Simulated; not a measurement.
# Free energy of SrO against volume

SrO, cubic, space group Fm3̄m (No. 225). Phonons at six volumes (LDA) give the vibrational free energy that is added to the static energy. Triangles mark the minima; the curves are shifted so that they don't overlap.

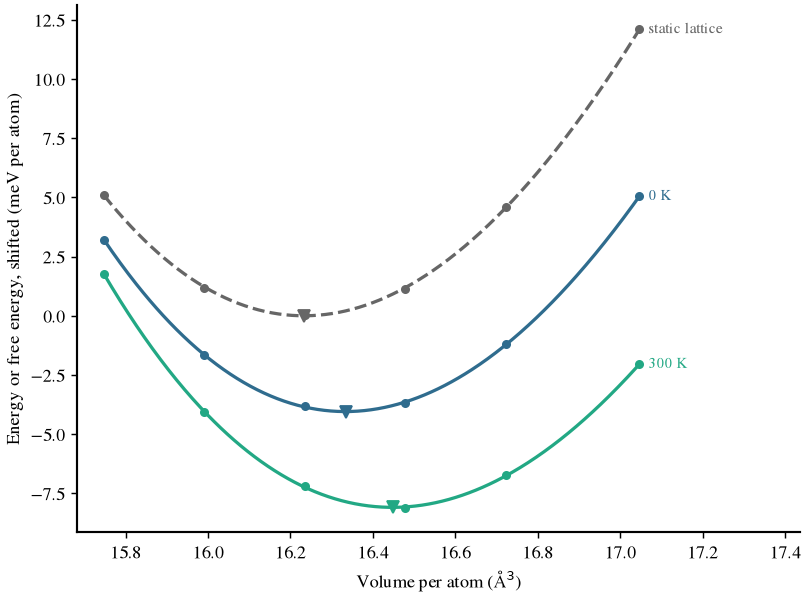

Zero-point vibrations alone move the best volume from 16.23 to 16.33 Å³ per atom, by 0.62 %. At 300 K the minimum lies at 16.45 Å³, 0.7 % above that at 0 K. Where phonons soften on expansion, a larger volume gains entropy, and with temperature that outweighs the elastic cost.

Values given without a source come from calculations.

Cost of the run (DFPT phonons, LDA, SrO, 2 atoms, k-mesh 8×8×8, cutoff 420 eV, q-mesh 4×4×4): 41 s of wall time on 4 threads of Arm Neoverse V1, shared host.
